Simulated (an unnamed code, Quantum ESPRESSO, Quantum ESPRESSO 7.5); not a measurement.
# Tuning the work function of Ru(0001)

Wanted: work-function changes of Ru(0001) along a row of adsorbates.

Calculated with Quantum ESPRESSO 7.5; plane-wave DFT, PBE, GBRV ultrasoft pseudopotentials (geometry by the unnamed code with PAW datasets; geometry under PBE).

The experiments to compare with:

“Anisotropic work function of elemental crystals” (2019, arxiv:1902.07811) quotes from earlier work for Ru (polycrystalline sample, no single face): work function, loosely compared (polycrystalline sample, no single face) 4.7 eV.

This is a report of a sequence of runs, with most program output left out.

**1. Starting point**

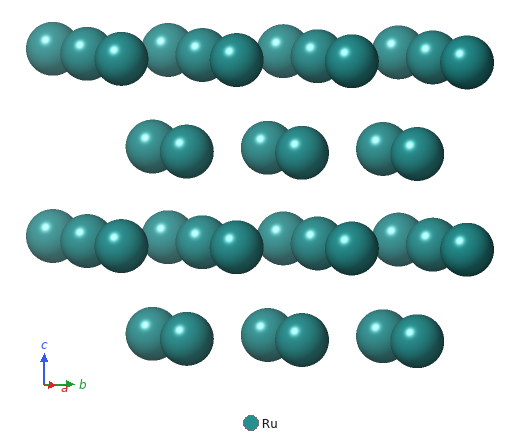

The cell as given, from the side, with the c axis up (ruthenium teal). 2×3×1 cells are drawn. Some periodic images of atoms are drawn too.

The cell holds 4 atoms: 4 Ru. Its edges and angles: a = 2.700 Å, b = 2.700 Å, c = 22.415 Å, α = 90.0°, β = 90.0°, γ = 60.0°. It derives from Ru. Vacuum lies along c.

This is the clean slab. Each overlayer is one atom a surface cell, set on the fcc site and held there by symmetry.

**2. Relaxation with the unnamed code, clean face**

The geometry comes first, from a plane-wave PAW code, so that the later runs on this slab share one structure.

Input file input.yaml:

```yaml
crystal:
  lattice:
    - [2.7, 0.0, 0.0]
    - [1.35, 2.3382685902, 0.0]
    - [0.0, 0.0, 22.4152]
  atoms:
    - { symbol: Ru, position: [0.6666666667, 0.6666666667, 0.3569006745] }
    - { symbol: Ru, position: [0.0, 0.0, 0.4523002248] }
    - { symbol: Ru, position: [0.6666666667, 0.6666666667, 0.5476997752] }
    - { symbol: Ru, position: [0.0, 0.0, 0.6430993255] }
kpoints:
  mp_grid: { grid: [12, 12, 1] }
hamiltonian:
  xc: pbe
scf:
  occupations: { method: fermi_dirac, width: 0.1 }
  convergence: { dr2_threshold: 1.0e-08 }
efield:
  axis: 3
  dipole_correction: true
  ramp_position: 0.97
  ramp_width: 0.04
relax:
  f_tol: 0.01
  constraints: [{ sites: [0, 1] }]
output:
  write_potential: true
  write_density: true
  volumetric_format: npy
```

The run is started by

```sh
dft run input.yaml --threads 4 --pin off --max-ram 8192MiB --backend cpu --events-out ev --progress --plain --runs-dir out
```

Run time: 8.1 s. Hardware: 4 threads of Arm Neoverse V2, shared host; peak memory 0.38 GiB.

The steps of the relaxation:

| step | energy less that of the first step (eV) | largest force component (eV/Å) |
| --- | --- | --- |
| 1 | 0.0000 | 0.5365 |
| 2 | -0.0100 | 0.2640 |
| 3 | -0.0132 | 0.0173 |
| 4 | -0.0132 | 0.0011 |

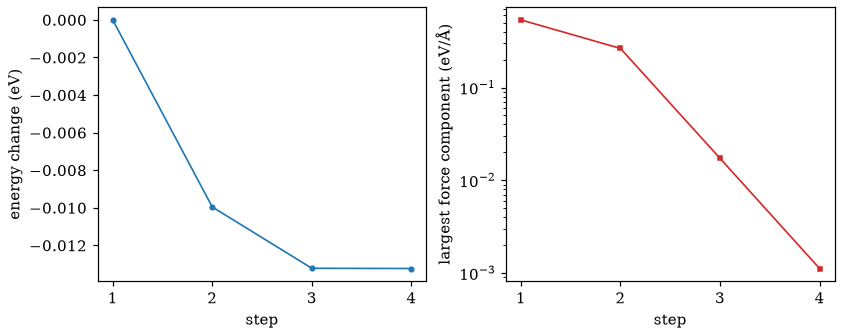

Energy and largest force along the relaxation.

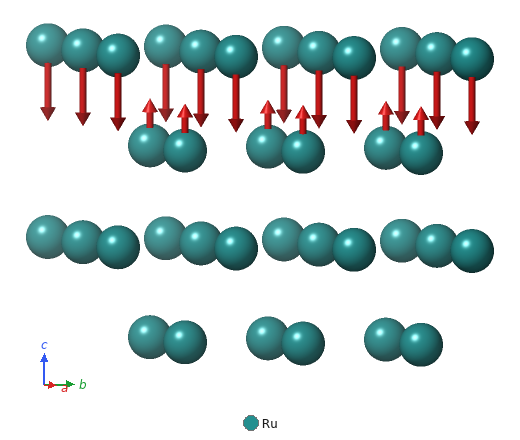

Displacements in the relaxation, exaggerated; the longest in the cell stands for 0.03 Å. 2×3×1 cells are drawn. Some periodic images of atoms are drawn too.

The atoms that moved most (Å):

| atom | dx | dy | dz | length |
| --- | --- | --- | --- | --- |
| Ru4 | 0.000 | 0.000 | -0.035 | 0.035 |
| Ru3 | 0.000 | 0.000 | 0.018 | 0.018 |

The relaxation lowers the energy by 3 meV an atom. Held were the atoms numbered 1 and 2; the forces quoted are those on the free ones.

This step gave:

- free energy: -23512.7310 eV
- energy at zero smearing: -23512.6525 eV
- smearing term TS: 0.1572 eV
- Fermi energy: 5.973 eV
- symmetry operations: 6
- work function of the upper face: 5.047 eV
- work function of the lower face: 5.076 eV
- dipole along the normal: 0.001036 e·Å

**3. SCF with pw.x, clean face**

Open boundaries by another road: assume_isolated = 'esm' with bc1, the slab centred on z = 0.

Level of this step: plane-wave DFT, PBE, GBRV ultrasoft pseudopotentials (Quantum ESPRESSO 7.5).

Input file clean.esm.in:

```
&control
  prefix = 'clean.esm'
  outdir = './out'
  pseudo_dir = './pseudo'
  calculation = 'scf'
  tprnfor = .true.
/
&system
  ibrav = 0
  nat = 4
  ntyp = 1
  ecutwfc = 40
  ecutrho = 200
  occupations = 'smearing'
  smearing = 'mv'
  degauss = 0.02
  assume_isolated = 'esm'
  esm_bc = 'bc1'
/
&electrons
  conv_thr = 1e-07
  mixing_beta = 0.4
  electron_maxstep = 120
  mixing_mode = 'local-TF'
/
ATOMIC_SPECIES
  Ru  101.0700  ru_pbe_v1.2.uspp.F.UPF
CELL_PARAMETERS angstrom
  2.69999999998962 0.00000000000000 0.00000000000000
  1.34999999999481 2.33826859020899 0.00000000000000
  0.00000000000000 0.00000000000000 22.41520000000000
ATOMIC_POSITIONS crystal
  Ru  0.666666666667 0.666666666667 -0.142319924951
  Ru  0.000000000000 0.000000000000 -0.046920374651
  Ru  0.666666666667 0.666666666667 0.049266127868
  Ru  -0.000000000000 -0.000000000000 0.142319924951
K_POINTS automatic
  12 12 1 0 0 0
```

The run is started by

```sh
OMP_NUM_THREADS=1 mpirun -n 4 pw.x -nk 4 -in clean.esm.in > clean.esm.out
```

Read from the output:

* free energy: -10569.9937 eV
* Fermi energy: -5.086 eV
* vacuum line at the lower end of the cell, over the Fermi level: 5.097 eV
* vacuum line at the upper end of the cell, over the Fermi level: 5.075 eV

The potential energy, planar mean oscillates, so the rows of the table below give means over windows of 2 Å about each position, cut where the curve ends. Its maxima inside the range that stand out by 2 % of the span (Å: eV): -2.1: -1.82, 0.0: -1.90, 2.1: -2.49. Its minima: -3.1: -48.5, -1.1: -49.2, 1.1: -48.6, 3.1: -48.5.

Electrostatic potential energy of an electron; zero at the Fermi level. Potential energy, planar mean against z; means over each step:

| z (Å) | potential energy, planar mean (eV) |
| --- | --- |
| -10 | 5.10 |
| -8 | 5.10 |
| -6 | 4.97 |
| -4 | -13.5 |
| -2 | -18.4 |
| 0 | -18.0 |
| 2 | -19.7 |
| 4 | -13.6 |
| 6 | 4.94 |
| 8 | 5.07 |
| 10 | 5.07 |

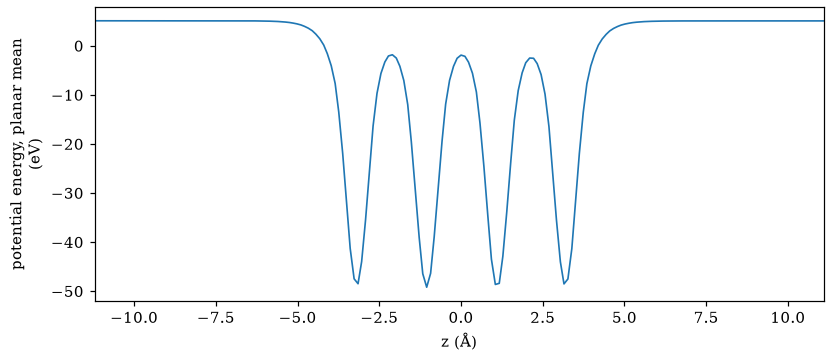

Potential energy, planar mean against z.

The vacuum levels are read from the outermost 0.7 Å of the cell on either side.

The run needed 25 iterations to bring the estimated error under 1e-07 Ry; the largest force on any atom, held or free, is 0.49 eV/Å.

Inside the slab this potential holds the local part of the pseudopotentials, which can be repulsive at the nuclei; only its value in the vacuum has a meaning of its own.

**4. Projected density of states, clean face**

Projections on atomic orbitals tell which layers and orbitals hold the states near the zero of energy.

Input file clean.pdos.in:

```
&projwfc
  prefix = 'clean.esm'
  outdir = './out'
  filpdos = 'clean.pdos'
  Emin = -13.086
  Emax = -1.086
  DeltaE = 0.1
  ngauss = 0
  degauss = 0.01
/
```

The run is started by

```sh
OMP_NUM_THREADS=1 mpirun -n 4 projwfc.x -in clean.pdos.in > clean.pdos.out
```

This step gave:

| Item | Value |
| --- | --- |
| spilling of the projection | 0.0014 |

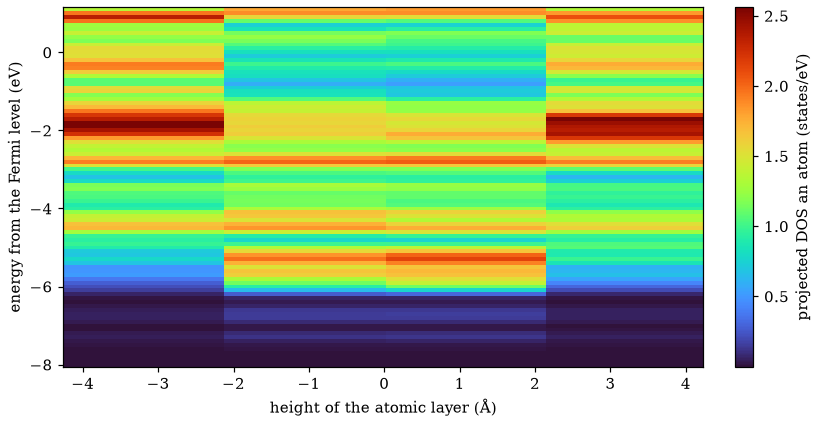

Projected DOS an atom over height of the atomic layer and energy from the Fermi level. Columns are the atomic layers from the bottom up.

The atomic orbitals miss 0.1 % of the occupied states; for empty states the projections can miss much more.

**5. Relaxation with the unnamed code, Si overlayer**

Level of this step: plane-wave DFT, PBE, unnamed-code PAW (unnamed code).

System of this step: Ru(0001), 4 layers, one monolayer of Si on fcc sites. The cell holds 5 atoms: 4 Ru and 1 Si. Cell: a = 2.700 Å, b = 2.700 Å, c = 25.415 Å, α = 90.0°, β = 90.0°, γ = 60.0°. It derives from Ru. Vacuum lies along c.

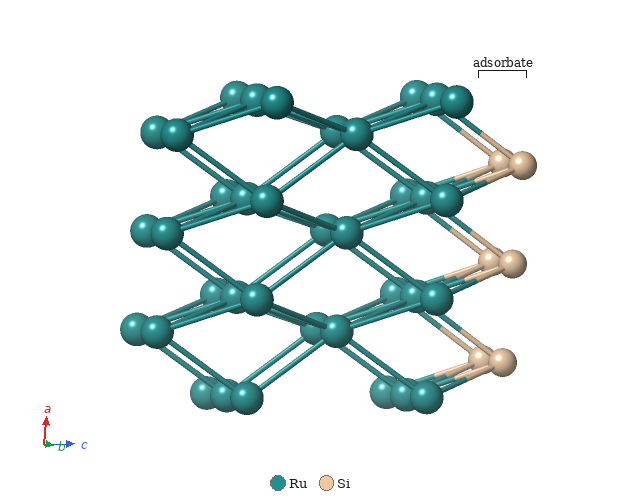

The cell of this step (ruthenium teal, silicon light orange). Bonds to atoms that aren't drawn are left out. 3×2×1 cells are drawn. Some periodic images of atoms are drawn too.

input.yaml, the sections that differ from step 2:

```yaml
crystal:
  lattice:
    - [2.7, 0.0, 0.0]
    - [1.35, 2.3382685902, 0.0]
    - [0.0, 0.0, 25.4152]
  atoms:
    - { symbol: Ru, position: [0.6666666667, 0.6666666667, 0.3265762221] }
    - { symbol: Ru, position: [0.0, 0.0, 0.4107148478] }
    - { symbol: Ru, position: [0.6666666667, 0.6666666667, 0.4948534735] }
    - { symbol: Ru, position: [0.0, 0.0, 0.5789920992] }
    - { symbol: Si, position: [0.3333333333, 0.3333333333, 0.6593871858] }
# kpoints, hamiltonian, scf, efield, relax, output: as in step 2
```

The run is started by

```sh
dft run input.yaml --threads 4 --pin off --max-ram 8192MiB --backend cpu --events-out ev --progress --plain --runs-dir out
```

The job ended after 11 s (4 threads; peak memory 0.42 GiB).

Relaxation path:

| step | energy less that of the first step (eV) | largest force component (eV/Å) |
| --- | --- | --- |
| 1 | 0.0000 | 0.4175 |
| 2 | -0.0070 | 0.1223 |
| 3 | -0.0085 | 0.0321 |
| 4 | -0.0085 | 0.0083 |

The atoms that moved most (Å):

| atom | dx | dy | dz | length |
| --- | --- | --- | --- | --- |
| Ru4 | 0.000 | 0.000 | 0.031 | 0.031 |
| Si5 | 0.000 | 0.000 | 0.017 | 0.017 |
| Ru3 | 0.000 | 0.000 | -0.015 | 0.015 |

Final coordinates:

```cif
data_structure
_symmetry_space_group_name_H-M 'P 1'
_symmetry_Int_Tables_number 1
_cell_length_a 2.7000
_cell_length_b 2.7000
_cell_length_c 25.4152
_cell_angle_alpha 90.000
_cell_angle_beta 90.000
_cell_angle_gamma 60.000
_cell_volume 160.45
loop_
_atom_site_label
_atom_site_type_symbol
_atom_site_fract_x
_atom_site_fract_y
_atom_site_fract_z
_atom_site_occupancy
Ru1 Ru 0.66667 0.66667 0.32658 1
Ru2 Ru 0.00000 0.00000 0.41071 1
Ru3 Ru 0.66667 0.66667 0.49426 1
Ru4 Ru 0.00000 0.00000 0.58023 1
Si5 Si 0.33333 0.33333 0.66006 1
```

The relaxation lowers the energy by 2 meV an atom. Held were the atoms numbered 1 and 2; the forces quoted are those on the free ones.

Numbers from this step:

```
free energy                     : -24149.2000 eV
energy at zero smearing         : -24149.1348 eV
smearing term TS                : 0.1305 eV
Fermi energy                    : 6.048 eV
work function of the upper face : 5.021 eV
work function of the lower face : 5.062 eV
dipole along the normal         : 0.001433 e·Å
```

**6. Self-consistent run, Si overlayer**

Level of this step: plane-wave DFT, PBE, GBRV ultrasoft pseudopotentials (Quantum ESPRESSO 7.5).

Input file Si.esm.in:

```
&control
  prefix = 'Si.esm'
  outdir = './out'
  pseudo_dir = './pseudo'
  calculation = 'scf'
  tprnfor = .true.
/
&system
  ibrav = 0
  nat = 5
  ntyp = 2
  ecutwfc = 40
  ecutrho = 200
  occupations = 'smearing'
  smearing = 'mv'
  degauss = 0.02
  assume_isolated = 'esm'
  esm_bc = 'bc1'
/
&electrons
  conv_thr = 1e-07
  mixing_beta = 0.4
  electron_maxstep = 120
  mixing_mode = 'local-TF'
/
ATOMIC_SPECIES
  Ru  101.0700  ru_pbe_v1.2.uspp.F.UPF
  Si  28.0850  si_pbe_v1.uspp.F.UPF
CELL_PARAMETERS angstrom
  2.69999999998962 0.00000000000000 0.00000000000000
  1.34999999999481 2.33826859020899 0.00000000000000
  0.00000000000000 0.00000000000000 25.41520000000000
ATOMIC_POSITIONS crystal
  Ru  0.666666666667 0.666666666667 -0.166740280199
  Ru  -0.000000000000 -0.000000000000 -0.082601654499
  Ru  0.666666666667 0.666666666667 0.000944061844
  Ru  -0.000000000000 -0.000000000000 0.086911757596
  Si  0.333333333333 0.333333333333 0.166740280199
K_POINTS automatic
  12 12 1 0 0 0
```

The run is started by

```sh
OMP_NUM_THREADS=1 mpirun -n 4 pw.x -nk 4 -in Si.esm.in > Si.esm.out
```

Numbers from this step:

```
free energy                                                    : -10701.2364 eV
Fermi energy                                                   : -5.067 eV
vacuum line at the lower end of the cell, over the Fermi level : 5.080 eV
vacuum line at the upper end of the cell, over the Fermi level : 5.053 eV
```

The potential energy, planar mean oscillates, so the rows of the table below give means over windows of 2.15 Å about each position, cut where the curve ends. Its maxima inside the range that stand out by 2 % of the span (Å: eV): -3.2: -1.84, -1.0: -2.17, 1.1: -1.53, 3.3: -2.71. Its minima: -4.3: -48.2, -2.1: -48.8, 0.0: -49.0, 2.3: -48.6, 4.2: -17.4.

Electrostatic potential energy of an electron; zero at the Fermi level. Potential energy, planar mean against z; means over each step:

| z (Å) | potential energy, planar mean (eV) |
| --- | --- |
| -11.58 | 5.08 |
| -9.43 | 5.08 |
| -7.28 | 5.00 |
| -5.12 | -12.2 |
| -2.97 | -20.3 |
| -0.82 | -20.7 |
| 1.33 | -19.3 |
| 3.48 | -13.0 |
| 5.63 | 0.886 |
| 7.78 | 5.04 |
| 9.93 | 5.05 |
| 12.08 | 5.05 |

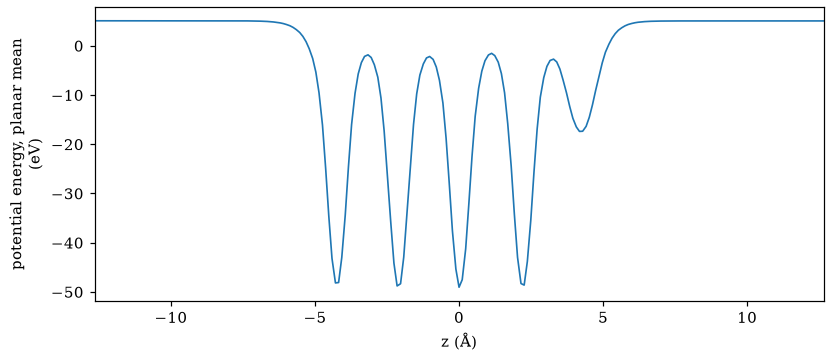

Potential energy, planar mean, plotted against z.

The covered face stands at 5.05 eV against 5.07 eV when clean.

Inside the slab this potential holds the local part of the pseudopotentials, which can be repulsive at the nuclei; only its value in the vacuum has a meaning of its own.

**7. Projected density of states, Si overlayer**

Input file Si.pdos.in:

```
&projwfc
  prefix = 'Si.esm'
  outdir = './out'
  filpdos = 'Si.pdos'
  Emin = -13.067
  Emax = -1.067
  DeltaE = 0.1
  ngauss = 0
  degauss = 0.01
/
```

The run is started by

```sh
OMP_NUM_THREADS=1 mpirun -n 4 projwfc.x -in Si.pdos.in > Si.pdos.out
```

Read from the output:

* spilling of the projection: 0.0026

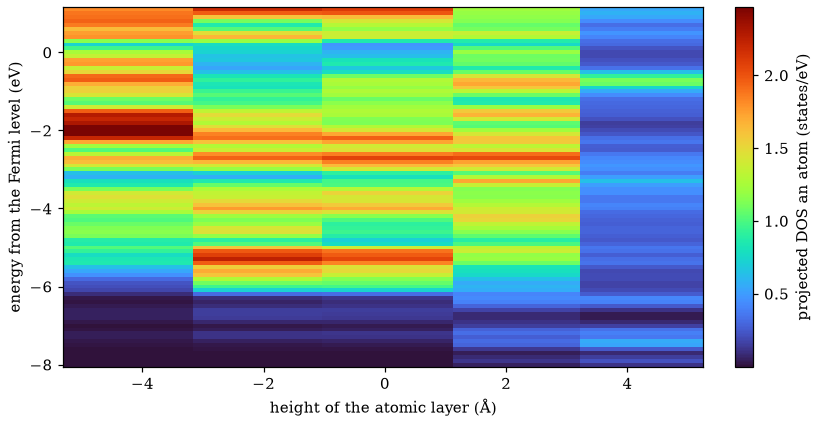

Projected DOS an atom over height of the atomic layer and energy from the Fermi level. Columns are the atomic layers from the bottom up.

The atomic orbitals miss 0.3 % of the occupied states; for empty states the projections can miss much more.

**8. Geometry from the unnamed code, Sn overlayer**

Level of this step: plane-wave DFT, PBE, unnamed-code PAW (unnamed code).

System of this step: Ru(0001), 4 layers, one monolayer of Sn on fcc sites. The cell holds 5 atoms: 4 Ru and 1 Sn. Cell: a = 2.700 Å, b = 2.700 Å, c = 25.415 Å, α = 90.0°, β = 90.0°, γ = 60.0°. It derives from Ru. Vacuum lies along c.

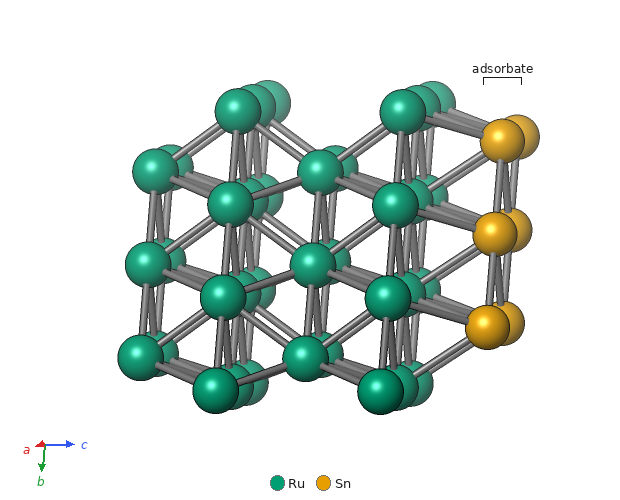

The cell of this step (ruthenium teal, tin orange). 2×3×1 cells are drawn. Some periodic images of atoms are drawn too.

input.yaml is the input of step 5 with these lines changed:

```diff
@@ -10,3 +10,3 @@
     - { symbol: Ru, position: [0.0, 0.0, 0.5789920992] }
-    - { symbol: Si, position: [0.3333333333, 0.3333333333, 0.6593871858] }
+    - { symbol: Sn, position: [0.3333333333, 0.3333333333, 0.6728688367] }
 kpoints:
```

The run is started by

```sh
dft run input.yaml --threads 4 --pin off --max-ram 8192MiB --backend cpu --events-out ev --progress --plain --runs-dir out
```

Elapsed: 17 s, on 4 threads; peak memory 0.45 GiB.

Step by step:

| step | energy less that of the first step (eV) | largest force component (eV/Å) |
| --- | --- | --- |
| 1 | 0.0000 | 0.4138 |
| 2 | 0.0025 | 0.3185 |
| 3 | -0.0102 | 0.1109 |
| 4 | -0.0108 | 0.0197 |
| 5 | -0.0110 | 0.0009 |

Relaxation step 2 was tried and not accepted.

Forces are held to the 6 operations that the run works with; a distortion that breaks them can't arise in this run.

The atoms that moved most (Å):

| atom | dx | dy | dz | length |
| --- | --- | --- | --- | --- |
| Sn5 | 0.000 | 0.000 | 0.051 | 0.051 |
| Ru4 | 0.000 | 0.000 | -0.015 | 0.015 |
| Ru3 | 0.000 | 0.000 | 0.005 | 0.005 |

Final coordinates:

```xyz
5
Lattice="2.7000 0.0000 0.0000 1.3500 2.3383 0.0000 0.0000 0.0000 25.4152" Properties=species:S:1:pos:R:3
Ru    2.7000    1.5588    8.3000
Ru    0.0000    0.0000   10.4384
Ru    2.7000    1.5588   12.5820
Ru    0.0000    0.0000   14.7006
Sn    1.3500    0.7794   17.1523
```

The relaxation lowers the energy by 2 meV an atom. Held were the atoms numbered 1 and 2; the forces quoted are those on the free ones.

This step gave:

- free energy: -29536.2695 eV
- energy at zero smearing: -29536.1932 eV
- smearing term TS: 0.1525 eV
- Fermi energy: 7.670 eV
- work function of the upper face: 3.581 eV
- work function of the lower face: 5.040 eV
- dipole along the normal: 0.05088 e·Å

**9. Ground state, Sn overlayer**

Level of this step: plane-wave DFT, PBE, GBRV ultrasoft pseudopotentials (Quantum ESPRESSO 7.5).

Input file Sn.esm.in:

```
&control
  prefix = 'Sn.esm'
  outdir = './out'
  pseudo_dir = './pseudo'
  calculation = 'scf'
  tprnfor = .true.
/
&system
  ibrav = 0
  nat = 5
  ntyp = 2
  ecutwfc = 40
  ecutrho = 200
  occupations = 'smearing'
  smearing = 'mv'
  degauss = 0.02
  assume_isolated = 'esm'
  esm_bc = 'bc1'
/
&electrons
  conv_thr = 1e-07
  mixing_beta = 0.4
  electron_maxstep = 120
  mixing_mode = 'local-TF'
/
ATOMIC_SPECIES
  Ru  101.0700  ru_pbe_v1.2.uspp.F.UPF
  Sn  118.7100  sn_pbe_v1.4.uspp.F.UPF
CELL_PARAMETERS angstrom
  2.69999999998962 0.00000000000000 0.00000000000000
  1.34999999999481 2.33826859020899 0.00000000000000
  0.00000000000000 0.00000000000000 25.41520000000000
ATOMIC_POSITIONS crystal
  Ru  0.666666666667 0.666666666667 -0.174154503196
  Ru  -0.000000000000 -0.000000000000 -0.090015877496
  Ru  0.666666666667 0.666666666667 -0.005671983686
  Ru  -0.000000000000 -0.000000000000 0.077685252207
  Sn  0.333333333333 0.333333333333 0.174154503196
K_POINTS automatic
  12 12 1 0 0 0
```

The run is started by

```sh
OMP_NUM_THREADS=1 mpirun -n 4 pw.x -nk 4 -in Sn.esm.in > Sn.esm.out
```

Numbers from this step:

```
free energy                                                    : -12735.8835 eV
Fermi energy                                                   : -4.314 eV
vacuum line at the lower end of the cell, over the Fermi level : 5.051 eV
vacuum line at the upper end of the cell, over the Fermi level : 3.577 eV
```

The potential energy, planar mean oscillates, so the rows of the table below give means over windows of 2.15 Å about each position, cut where the curve ends. Its maxima inside the range that stand out by 2 % of the span (Å: eV): -3.4: -1.84, -1.2: -2.02, 0.9: -2.14, 3.2: -1.19. Its minima: -4.4: -48.7, -2.3: -49.1, -0.1: -49.0, 1.9: -48.4, 4.4: -26.8.

Electrostatic potential energy of an electron; zero at the Fermi level. Potential energy, planar mean against z; means over each step:

| z (Å) | potential energy, planar mean (eV) |
| --- | --- |
| -11.58 | 5.05 |
| -9.43 | 5.05 |
| -7.28 | 4.92 |
| -5.12 | -15.6 |
| -2.97 | -20.3 |
| -0.82 | -20.3 |
| 1.33 | -20.4 |
| 3.48 | -12.0 |
| 5.63 | -4.96 |
| 7.78 | 3.54 |
| 9.93 | 3.58 |
| 12.08 | 3.58 |

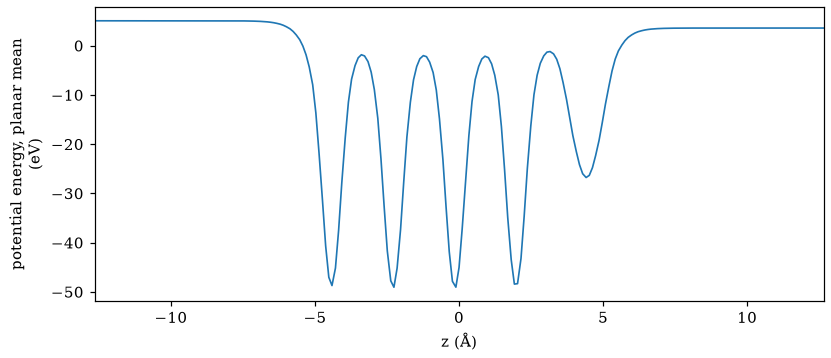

Potential energy, planar mean against z.

The covered face stands at 3.58 eV against 5.07 eV when clean.

Inside the slab this potential holds the local part of the pseudopotentials, which can be repulsive at the nuclei; only its value in the vacuum has a meaning of its own.

[end of part 1 of 2]

[Logs are printed without paths, hosts, clocks, repeated set-up lines and the standing remarks that a program may print on its own settings, such as how far it seeks lower states.]

[Hosts, paths, dates, database ids (printed as entryN), source tags and the programs' standing remarks are cut or masked in the printed files.]

[Maps of the electrostatic potential energy from the unnamed code leave out the sawtooth potential of an applied field or a dipole correction, so their vacuum need not be flat; planar profiles and work functions include it.]
